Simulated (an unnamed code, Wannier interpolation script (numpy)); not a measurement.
# BaHg: Hall response at cheaper and tighter settings, part 2 of 2

Aim: repeat the whole chain for BaHg with tighter settings, and see what each step buys.

unnamed code; PBEsol, plane waves, spinors with spin–orbit coupling; Wannier interpolation.

So far. Step 8 (Self-consistent run, the unnamed code): The run, held to time reversal, converged; its Fermi energy lies at 9.83 eV on this program's zero. Step 8 (Self-consistent run, the unnamed code): Against the run before, the free energy moves by -8.4 meV an atom.

### Step 9. The Wannier set

Level of this step: PBEsol plane-wave DFT on spinors with spin-orbit coupling, PAW potentials; Wannier functions (unnamed code).

The Wannier step is made anew for this run.

Trial orbitals: Ba 6s, Ba 6p, Ba 5d, Hg 6s, Hg 6p and Hg 5d (36 spinor functions). The windows are counted from the Fermi energy of the run before: outer to 23.0 eV above it, frozen to 4.0 eV.

File input.yaml:

```yaml
crystal:
  lattice:
    - [4.17876004, 0.0, 0.0]
    - [0.0, 4.17876004, 0.0]
    - [0.0, 0.0, 4.17876004]
  atoms:
    - { symbol: Ba, position: [0.0, 0.0, 0.0] }
    - { symbol: Hg, position: [0.5, 0.5, 0.5] }
kpoints:
  mp_grid: { grid: [7, 7, 7] }
scf:
  occupations: { method: fermi_dirac, width: 0.05 }
  n_extra_bands: 24
  max_iter: 120
hamiltonian:
  xc: pbesol
magnetization:
  noncollinear: true
  spin_orbit: true
checkpoint:
  read: ck
output:
  wannier:
    kmesh: [4, 4, 4]
    projections:
      - { species: Ba, l: s, shell: 6 }
      - { species: Ba, l: p, shell: 6 }
      - { species: Ba, l: d, shell: 5 }
      - { species: Hg, l: s, shell: 6 }
      - { species: Hg, l: p, shell: 6 }
      - { species: Hg, l: d, shell: 5 }
    seedname: w
    disentanglement: { window: [1.74, 32.83], frozen_window: [1.74, 13.83] }
```

Started as:

```
$ dft run input.yaml --threads 2 --pin off --max-ram 5120MiB --backend cpu --events-out ev --progress --plain --runs-dir out
```

Numbers of over 12 decimals in the logs are rounded to 6 here.

The log of the run:

```text
[...]
Crystal: 2 atoms, lattice volume = 72.970 Å³
Basis set: ecut = 420 eV, 1365 PW (Γ)
Bands: 54, of which v1, the nominal top of the filled ones, is band 30 counted from 1 (29 counted from 0)
Symmetry: 48 space group operations + 48 with time reversal
[...]
k-points: 20 of 343
Projection manifold: j_resolved (fully-relativistic pseudo-atomic orbitals)
[...]
k-point 0: bands = [... 26 lower, 3.8813, 3.8813, 10.8181, 10.8181, 10.8181, 10.8181, 12.6565, 12.6565, ... 20 higher]
  k-point 1: bands = [... 26 lower, 4.1295, 4.1295, 10.6429, 10.6429, 10.8405, 10.8405, 12.3125, 12.3125, ... 20 higher]
  k-point 2: bands = [... 26 lower, 4.7900, 4.7900, 9.4880, 9.4880, 10.8945, 10.8945, 11.8239, 11.8239, ... 20 higher]
  k-point 19: bands = [... 26 lower, 6.5811, 6.5811, 8.6718, 8.6718, 9.1145, 9.1145, 9.5993, 9.5993, ... 20 higher]
[key lines of the parts left out:]
SCF converged after 3 iterations
Magnetization: |M| = 0.0000 μB,  M = (+0.0000, +0.0000, +0.0000) μB
Free energy (F): -19576.318625 eV
Fermi energy:    9.829603 eV
```

Elapsed: 51 s, on 2 threads of Arm Neoverse V1, shared host; peak memory 0.94 GiB.

The run warns that some states missed the solver's threshold; the test on the path below shows whether that reached the model.

The run wrote the overlaps, projections and energies for the next step.

### Step 10. Berry-phase sums

The script again builds its own model from the overlaps and sums it.

File berry.in:

```
seed = w
model = projections
fermi_energy = 9.82959
temperature = 300
threads = 2
electrons = 14
meshes = 20 20 20  40 40 40  60 60 60
reduce_mesh = true
outer_window = 1.74 31.08
frozen_window = 1.74 13.83
subspace_iterations = 15
spread_steps = 150
start = atomic
broadening = 0.1
bands_file = bands.tsv
path = 0 0 0  0 0.5 0  0.5 0.5 0  0 0 0  0.5 0.5 0.5  0 0.5 0
check_window = 1.5
```

Started as:

```
$ python berry.py berry.in
```

The log of the run:

```text
Wannier interpolation of Berry-phase quantities

 bands 96, functions 36, k-points 64 (4 4 4), neighbours 6
 states in the outer window: 70 to 76; frozen: 18 to 22
 subspace: Omega_I = 56.8574 A^2 after 15 iterations; least singular value of the projections 5.40e-02; spread descent 40 steps; share on the trial orbitals 0.9864
 total spread 88.7573 A^2
   n      centre (A)                     spread (A^2)
   1    0.0000    0.0000    0.0000     3.3930
   2    0.0000    0.0000    0.0000     3.3930
   3    0.0000    0.0000    0.0000     4.5476
   4    0.0000    0.0000   -0.0001     4.5476
   5   -0.0001    0.0000    0.0000     4.5469
   6    0.0000    0.0000    0.0000     4.5469
[...]
sums are averaged over 96 operations of the point group (48 with time reversal)
 Fermi level of the model for 14 electrons at 300 K: 9.9146 eV (+85 meV from the typed one)

 bands on the path within 1.5 eV of the Fermi level: miss against the run's own, r.m.s. 36.5 meV, largest 134 meV (692 levels)
 model ready after 9 s

 anomalous Hall conductivity at the Fermi level (S/cm)
   mesh            T = 0: yz          zx          xy    |  T: yz          zx          xy       seconds   points summed
   20   20   20          0.0         0.0         0.0  |         0.0         0.0         0.0      10.7      8000
   40   40   40          0.0         0.0         0.0  |         0.0         0.0         0.0       4.9      3584
   60   60   60          0.0         0.0         0.0  |         0.0         0.0         0.0      10.3      7680
 mesh 20 20 20: spin Hall z:xy x:yz y:zx      59.2      59.2      59.2; orbital    1319.9    1319.9    1319.9; Nernst   0.000   0.000   0.000
 mesh 40 40 40: spin Hall z:xy x:yz y:zx      57.8      57.8      57.8; orbital    1318.3    1318.3    1318.3; Nernst   0.000   0.000   0.000
 mesh 60 60 60: spin Hall z:xy x:yz y:zx      57.2      57.2      57.2; orbital    1317.5    1317.5    1317.5; Nernst   0.000   0.000   0.000
 largest part removed by the averaging on the shifted mesh 20 20 20 (noise of model and mesh): ahc 0, shc 4, ohc 5

 at the Fermi level, T = 300 K: states below 13.998, density of states 1.378 /eV a cell
[...]
plasma energies xx yy zz (eV):    4.317    4.317    4.317
[...]
spin Hall conductivity ((hbar/e) S/cm); rows current, columns field
   x         0.0        0.0        0.0
             0.0        0.0       57.2
             0.0      -57.2        0.0
   y         0.0        0.0      -57.2
             0.0        0.0        0.0
            57.2        0.0        0.0
   z         0.0       57.2        0.0
           -57.2        0.0        0.0
             0.0        0.0        0.0
 orbital (atom-centred) Hall conductivity ((hbar/e) S/cm); rows current, columns field
   x         0.0        0.0        0.0
             0.0        0.0     1317.5
             0.0    -1317.5        0.0
   y         0.0        0.0    -1317.5
             0.0        0.0        0.0
          1317.5        0.0        0.0
   z         0.0     1317.5        0.0
         -1317.5        0.0        0.0
             0.0        0.0        0.0
[...]
done after 35 s
```

The job ended after 36 s (2 threads; peak memory 0.33 GiB).

Counting electrons on the dense mesh moves the Fermi energy by +85 meV from the typed one; the mesh and smearing of the self-consistent run and the miss of the model all enter. All sums of the script use the moved value.

The model follows the run's bands within 1.5 eV of the Fermi energy to 36 meV r.m.s. and 134 meV at worst, inside the 50 and 400 meV that were set as limits.

On the meshes from coarse to fine the spin Hall component z:xy at 300 K reads 59, 58 and 57 (hbar/e) S/cm. The last step changes it by about 1 %, so at the Fermi energy the sum has settled for this model.

### Step 11. Side by side

```tsv
run	spin Hall conductivity ((hbar/e) S/cm)	miss along the path near the Fermi energy, r.m.s. (eV)	core-minutes
420 eV, SCF 5×5×5, Wannier 4×4×4	63	0.0324	3.7
420 eV, SCF 7×7×7, Wannier 4×4×4	57	0.0365	3.9
```

The runs together, line z:xy. The spin Hall conductivity, z:xy by shift of the Fermi energy, zero at the neutral filling; values in (hbar/e) S/cm:

```tsv
shift of the Fermi energy (eV)	420 eV, SCF 5×5×5, Wannier 4×4×4	420 eV, SCF 7×7×7, Wannier 4×4×4
-1.4	6.40	6.80
-1.2	35.3	35.0
-1.0	53.6	53.3
-0.8	0.9	3.2
-0.6	-17.0	-14.6
-0.4	-6.1	-7.8
-0.2	28.6	23.3
0.0	63.2	57.2
0.2	100	95.7
0.4	163	160
0.6	273	275
0.8	235	217
1.0	-48.1	-50.8
1.2	-5.00	-4.00
1.4	20.0	18.5
```

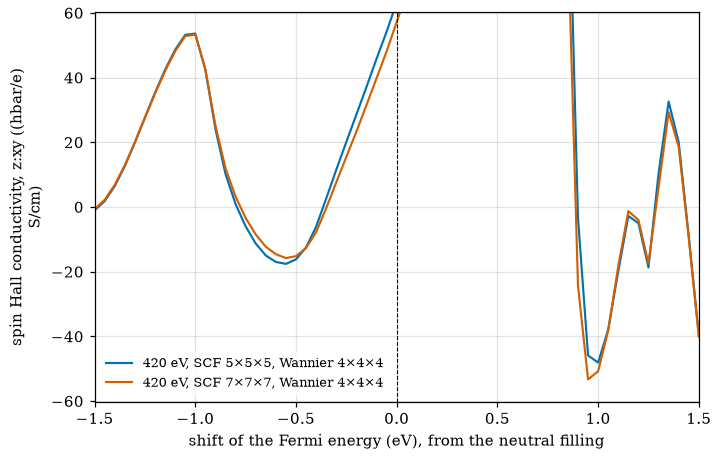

Spin Hall conductivity, z:xy against shift of the Fermi energy.

### Step 12. Outcome

```json
{
 "spin Hall conductivity z:xy, 420 eV, SCF 5×5×5, Wannier 4×4×4": "63 (hbar/e) S/cm",
 "spin Hall conductivity z:xy, 420 eV, SCF 7×7×7, Wannier 4×4×4": "57 (hbar/e) S/cm"
}
```

**Reading.** Runs whose values don't stand are left out. From the first to the last of the runs compared the spin Hall conductivity goes from 63 to 57 (hbar/e) S/cm, at 1.1 times the cost; the last two still differ by 6, so even the tightest is not shown to be converged. Only the intrinsic part is computed; wherever there are carriers, scattering adds side-jump and skew parts of either sign. The cell comes from a database of computed structures and need not be a phase that has been made.

[Logs and program files are shortened in this print: banners, set-up blocks, solver, clock and traceback lines can be left out without a mark of their own.]

[Logs are printed without paths, hosts, clocks, repeated set-up lines and the standing remarks that a program may print on its own settings, such as how far it seeks lower states.]

[Hosts, paths, dates, database ids (printed as entryN), source tags and the programs' standing remarks are cut or masked in the printed files.]

[Where a cell is said to come from a database of computed structures, the database is the Materials Project.]

[Lattice constants of own cells that a recipe calls measured were typed without a cited source.]
